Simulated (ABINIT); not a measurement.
# BaH2 (P6_3/mmc): G0W0 in ABINIT against the exchange cutoff, part 2 of 2

How does the gap of BaH2 (P6_3/mmc) converge in the exchange cutoff?

ABINIT 10.8.3; PBEsol and many-body steps on it, plane waves. Known limits of the many-body steps: not at the basis limit; no spin-orbit coupling; coarse k mesh.

So far. Step 2 (Screening, 3×3×2 mesh, 133 bands, screening to 130.6 eV): Local fields lower ε∞ by 10 %. On a Γ-centred mesh this coarse the value itself is usually too large, while a short band sum pulls it down. Step 5 (12.8 Ha): The gap on the mesh goes from 1.47 eV to 2.99 eV, a correction of +1.52 eV.

### Step 6. 22.4 Ha

Level of this step: G0W0 on PBEsol, plane waves, norm-conserving pseudopotentials (ABINIT).

File run.abi:

```
acell 3*1.0 Angstrom
rprim 
  4.462025052349 0.000000000014 0.000000000000
  -2.231012526186 3.864227047650 0.000000000000
  0.000000000000 0.000000000000 6.055292590000
ntypat 2
znucl 56 1
natom 6
typat 1 1 2 2 2 2
xred 
  0.666666666667 0.333333333333 0.750000000000
  0.333333333333 0.666666666667 0.250000000000
  0.333333333333 0.666666666667 0.750000000000
  0.666666666667 0.333333333333 0.250000000000
  0.000000000000 0.000000000000 0.500000000000
  0.000000000000 0.000000000000 0.000000000000
pp_dirpath "pseudos"
pseudos "Ba.upf, H.upf"
ecut 32
ngkpt 3 3 2
nshiftk 1
shiftk 0 0 0
kptopt 1
chksymbreak 0
istwfk *1
occopt 1
irdwfk 1
optdriver 4
nband 133
gwcalctyp 0
ecutsigx 22.4
symsigma 1
nkptgw 2
kptgw 
  0.0000000000 0.0000000000 0.0000000000
  0.3333333333 0.3333333333 0.5000000000
bdgw 
  11 14
  11 14
ecuteps 4.8
irdscr 1
ppmodel 1
indata_prefix "in"
outdata_prefix "out"
tmpdata_prefix "tmp"
```

Launch:

```bash
> OMP_NUM_THREADS=1 mpirun -n 4 abinit run.abi > log
```

Log:

```text
.Version 10.8.3 of ABINIT. v10.8.2 released Aug 2026.

 Symmetries : space group P6_3/m m c (#194); Bravais hP (primitive hexag.)
[... echo of the input left out ...]
== DATASET  1 ==================================================================
-   mpi_nproc: 4, omp_nthreads: 1 (-1 if OMP is not activated)

--- !DatasetInfo
iteration_state: {dtset: 1, }
dimensions: {natom: 6, nkpt: 6, mband: 133, nsppol: 1, nspinor: 1, nspden: 1, mpw: 6126, }
cutoff_energies: {ecut:  32.0, pawecutdg:  -1.0, }
[...]
Band     E0 <VxcDFT>   SigX SigC(E0)      Z dSigC/dE  Sig(E)    E-E0       E
[...]
13   5.605  -8.695  -4.279  -3.601   0.814  -0.228  -8.031   0.663   6.268
       14   5.605  -8.695  -4.279  -3.601   0.814  -0.228  -8.031   0.663   6.268

== END DATASET(S) ==============================================================
================================================================================

 -outvars: echo values of variables after computation  --------
           etotal      0.0000000000E+00
            nband         133
             nkpt           6
          spgroup         194
 [... the other variables as echoed above ...]

 Calculation completed.
```

Run time: 20 s. Hardware: 4 MPI ranks of Intel Xeon Platinum 8259CL at 2.50GHz (Skylake/Cascade Lake), shared host; peak memory 1.2 GiB.

Numbers from this step:

* G0W0 gap on the points computed: 2.996 eV
* starting gap on the mesh: 1.473 eV
* k of the valence top: 0, 0, 0
* k of the conduction bottom: 0.3333, 0.3333, 0.5
* least direct G0W0 gap on the computed points: 4.309 eV

Against the run before, the gap moves by +0.001 eV.

### Step 7. 32 Ha

run.abi, as its differences from that of step 6:

```diff
@@ -30,3 +30,3 @@
 gwcalctyp 0
-ecutsigx 22.4
+ecutsigx 32
 symsigma 1
```

Log:

```text
.Version 10.8.3 of ABINIT. v10.8.2 released Aug 2026.

 Symmetries : space group P6_3/m m c (#194); Bravais hP (primitive hexag.)
[... echo of the input left out ...]
== DATASET  1 ==================================================================
-   mpi_nproc: 4, omp_nthreads: 1 (-1 if OMP is not activated)

--- !DatasetInfo
iteration_state: {dtset: 1, }
dimensions: {natom: 6, nkpt: 6, mband: 133, nsppol: 1, nspinor: 1, nspden: 1, mpw: 6126, }
cutoff_energies: {ecut:  32.0, pawecutdg:  -1.0, }
[...]
Band     E0 <VxcDFT>   SigX SigC(E0)      Z dSigC/dE  Sig(E)    E-E0       E
[...]
13   5.605  -8.695  -4.279  -3.601   0.814  -0.228  -8.031   0.663   6.268
       14   5.605  -8.695  -4.279  -3.601   0.814  -0.228  -8.031   0.663   6.268

== END DATASET(S) ==============================================================
================================================================================

 -outvars: echo values of variables after computation  --------
           etotal      0.0000000000E+00
            nband         133
             nkpt           6
          spgroup         194
 [... the other variables as echoed above ...]

 Calculation completed.
```

The job ended after 27 s (4 MPI ranks; peak memory 1.3 GiB; 1.8 min of CPU time).

Numbers from this step:

```
G0W0 gap on the points computed              : 2.996 eV
starting gap on the mesh                     : 1.473 eV
k of the valence top                         : 0, 0, 0
k of the conduction bottom                   : 0.3333, 0.3333, 0.5
least direct G0W0 gap on the computed points : 4.309 eV
```

Against the run before, the gap moves by +0.000 eV.

### Step 8. The runs together

Times are wall times on 4 MPI ranks of Intel Xeon Platinum 8259CL at 2.50GHz (Skylake/Cascade Lake), shared host, good to a factor of about two. A run's time includes the screening step that it read.

| run | mesh | bands | screening cutoff (eV) | DFT gap (eV) | gap on the mesh (eV) | direct (eV) | ε∞ used | time |
| --- | --- | --- | --- | --- | --- | --- | --- | --- |
| 3.2 Ha | 3×3×2 | 133 | 130.6 | 1.473 | 2.962 | 4.293 | 5.84 | 70 s |
| 6.4 Ha | 3×3×2 | 133 | 130.6 | 1.473 | 2.990 | 4.301 | 5.84 | 81 s |
| 12.8 Ha | 3×3×2 | 133 | 130.6 | 1.473 | 2.995 | 4.308 | 5.84 | 80 s |
| 22.4 Ha | 3×3×2 | 133 | 130.6 | 1.473 | 2.996 | 4.309 | 5.84 | 78 s |
| 32 Ha | 3×3×2 | 133 | 130.6 | 1.473 | 2.996 | 4.309 | 5.84 | 85 s |

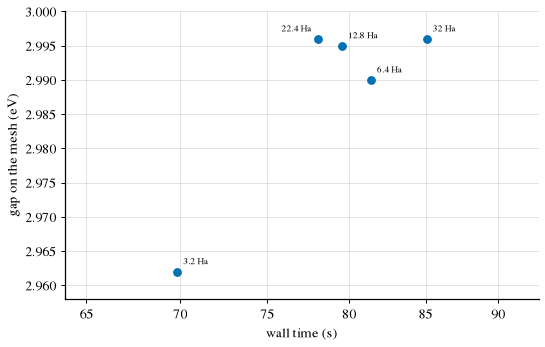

Result against wall time.

### Step 9. Outcome

| Quantity | Value |
| --- | --- |
| 3.2 Ha | 2.962 eV |
| 6.4 Ha | 2.990 eV |
| 12.8 Ha | 2.995 eV |
| 22.4 Ha | 2.996 eV |
| 32 Ha | 2.996 eV |
| known limits | not at the basis limit; no spin-orbit coupling; coarse k mesh |

What this shows: The setting moved: exchange cutoff. From 3.2 Ha to 32 Ha the gap moves by +0.03 eV. It holds to 0.03 eV from 6.4 Ha on. Bands and screening cutoff are coupled, so a series along one setting does not show full convergence. Below the screening cutoff the correlation part is cut too. Bands and cutoff are finite, so the gap is not at the basis limit. The miss can reach some tenths of an eV and take either sign; the mesh is an error of its own. In the G0W0 runs levels were corrected at 2 k points alone, so a gap called «on the mesh» is the least over those, and an edge elsewhere would be missed. The 3×3×2 mesh is coarse for this cell, which bears on the long-range parts of exchange and screening. The many-body steps are scalar-relativistic: spin-orbit coupling is not in them.

[Paths, hosts, dates, memory and timing lines, banners, echoed tables and standing remarks are left out of the program output.]

[Logs are printed without paths, hosts, clocks, repeated set-up lines and the standing remarks that a program may print on its own settings, such as how far it seeks lower states.]

[Runs of the session that timed out or met a known fault of the program may be left out.]

[Hosts, paths, dates, database ids (printed as entryN), source tags and the programs' standing remarks are cut or masked in the printed files.]

[G0W0 gaps are taken among the corrected bands and points alone; a level outside them can change the order at an edge.]

[Where the unnamed code stands beside ABINIT at settings called matched, ABINIT's density can come from a denser mesh and the files from another edition; pairs whose starting gaps differed by over 0.03 eV were left out, so agreement reads better than it is.]
